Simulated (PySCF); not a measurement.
**CCSD(T)/def2-TZVPPD run of SiO (SMILES O=[Si])**

What is the vertical singlet–triplet gap of SiO at CCSD(T)/def2-TZVPPD? The job is set up through a Python script.

The results are computed with PySCF 2.14.0.

5 further runs of the same task are left out: 5 set aside as unsound or not needed.

**Experimental background.**

The adiabatic ionisation energy of gaseous SiO is estimated as $11.59 \pm 0.01$ eV from 1+1 REMPI of a laser-ablated plume in a Paul trap, allowing for a lowering of the threshold by the trap field of at most about 17 meV [1]. An earlier photoelectron value, quoted in the same work, is $11.61 \pm 0.01$ eV [1]. The two agree within their uncertainties, though the photoelectron value is reported to disagree with an earlier fit to a Rydberg series [1].

The $A\,^1\Pi \leftarrow X\,^1\Sigma^+$ absorption of SiO in solid neon is a vibrational progression that starts at about 235 nm at 6 K [2] and extends to shorter wavelengths. A very weak progression from laser-vaporised $\mathrm{Mg_2SiO_4}$, also in neon, originates at 234 nm at 6.3 K [3]. In the gas, REMPI places the (5,0) band at 213.977 nm and the (6,0) band at 210.47 nm [1]. These are origins and single vibronic bands, not vertical excitation energies.

The Si–O stretching fundamental in solid neon lies at 1228 $\mathrm{cm^{-1}}$ at 6.3 K [3]; a second study, at 6.5 K, finds 1228.5 $\mathrm{cm^{-1}}$ in one experiment and 1228.0 $\mathrm{cm^{-1}}$ in the others [4]. Anharmonicity puts the harmonic wavenumber of the free molecule roughly 12 $\mathrm{cm^{-1}}$ above its fundamental.

Sources

[1] "IP determination and 1+1 REMPI spectrum of SiO at 210-220 nm with implications for SiO$^{+}$ ion trap loading" (2017, arXiv:1710.08905)
[2] "Formation of silicon oxide grains at low temperature" (2013, arXiv:1312.5517)
[3] "Cold condensation of dust in the ISM" (2015, arXiv:1502.00388)
[4] "Separate silicate and carbonaceous solids formed from mixed atomic and molecular species diffusing in neon ice" (2020, arXiv:2002.10728)

The runs below aren't set against these values.

## Step 1: The system as given

SiO: 2 atoms, total charge 0, spin state singlet. As SMILES, `O=[Si]`. The coordinates come from a PBE0-D4/def2-TZVP relaxation.

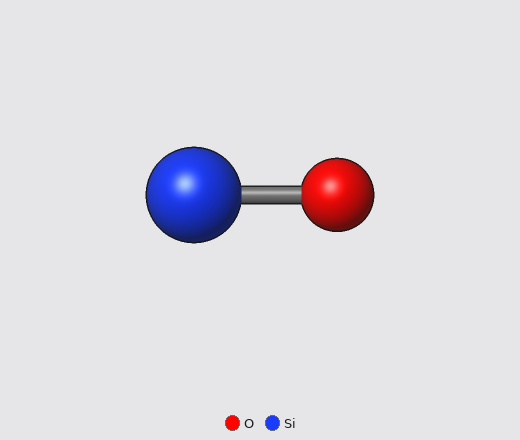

Viewed from a chosen angle; oxygen red, silicon blue.

## Step 2: The energy at CCSD(T)/def2-TZVPPD

Input file calc.py:

```python
# O=[Si]
from pyscf import gto, cc

system = gto.Mole()
system.atom = '''
O   -0.640700   0.231500  -0.324000
Si   0.640700  -0.231500   0.324000
'''
system.charge = 0
system.verbose = 3
system.max_memory = 1860
system.basis = 'def2-tzvppd'
system.build()

calc0 = system.RHF()
calc0.conv_tol = 1e-10
calc0.kernel()
if not calc0.converged:
    calc0 = calc0.newton().run(calc0.mo_coeff, calc0.mo_occ)

mycc = cc.CCSD(calc0, frozen=6)
mycc.kernel()
e_t = mycc.ccsd_t()
etot = mycc.e_tot + e_t
print('E(%s) = %.9f' % ('CCSD(T)', etot))
```

The run is started by

```
$ OMP_NUM_THREADS=1 python calc.py
```

The program printed:

```text
converged SCF energy = -363.842465505767
E(CCSD) = -364.1811597545644  E_corr = -0.3386942487976932
CCSD(T) correction = -0.017841620020479
E(CCSD(T)) = -364.199001375
```

It took 11 s on 1 thread of Arm Neoverse V1, shared host; peak memory 0.38 GiB.

## Step 3: The triplet at the same level

Input file input.py:

```python
from pyscf import gto, cc

mol = gto.Mole()
mol.atom = '''
O     -0.640700     0.231500    -0.324000
Si     0.640700    -0.231500     0.324000
'''
mol.spin = 2
mol.max_memory = 1860
mol.basis = 'def2-tzvppd'
mol.verbose = 3
mol.build()

mf = mol.UHF()
mf.conv_tol = 1e-10
mf.kernel()
if not mf.converged:
    mf = mf.newton().run(mf.mo_coeff, mf.mo_occ)

mycc = cc.CCSD(mf, frozen=6)
mycc.kernel()
e_t = mycc.ccsd_t()
etot = mycc.e_tot + e_t
print('Final energy', etot)
```

The run is started by

```
$ OMP_NUM_THREADS=1 python input.py
```

The program printed:

```text
WARN: HOMO -0.0162626087559302 >= LUMO -0.335355623659588

converged SCF energy = -363.714119794895  <S^2> = 2.0275271  2S+1 = 3.0182956
E(UCCSD) = -364.0263466813323  E_corr = -0.3122268864373487
UCCSD(T) correction = -0.0174581430869287
Final energy -364.04380482441917
```

Run time: 49 s. Hardware: 1 thread of Arm Neoverse V1, shared host; peak memory 2.1 GiB.

## Step 4: Summary of results

At CCSD(T)/def2-TZVPPD, 6 core orbitals frozen:

| quantity | value |
| --- | --- |
| singlet: total energy | -364.19900 Eh |
| singlet: dipole moment (Hartree–Fock density) | 3.72 D |
| singlet: HOMO energy (Hartree–Fock orbitals) | -11.91 eV |
| singlet: LUMO energy (Hartree–Fock orbitals) | 0.87 eV |
| singlet: HOMO–LUMO gap (Hartree–Fock orbitals) | 12.77 eV |
| singlet: correlation energy (6 core orbitals frozen) | -356.5 mEh |
| singlet: (T) correction | -17.84 mEh |
| singlet: T1 diagnostic | 0.026 |
| triplet: total energy | -364.04380 Eh |
| triplet: dipole moment (Hartree–Fock density) | 3.52 D |
| triplet: HOMO energy (Hartree–Fock orbitals) (highest over α and β) | -8.03 eV |
| triplet: LUMO energy (Hartree–Fock orbitals) (lowest over α and β) | -1.99 eV |
| triplet: correlation energy (6 core orbitals frozen) | -329.7 mEh |
| triplet: (T) correction | -17.46 mEh |
| triplet: ⟨S²⟩ of the reference determinant | 2.028 |
| triplet: T1 diagnostic | 0.033 |
| vertical energy of the triplet above the singlet | 4.223 eV |

In words: At this shape the triplet lies 4.22 eV (407 kJ/mol) above the singlet. The T1 diagnostic (singlet) of 0.026 is above the customary mark for such species, so a single reference may not serve. The triples (singlet) make up 5.0 % of the correlation energy. The triples (triplet) make up 5.3 % of the correlation energy.
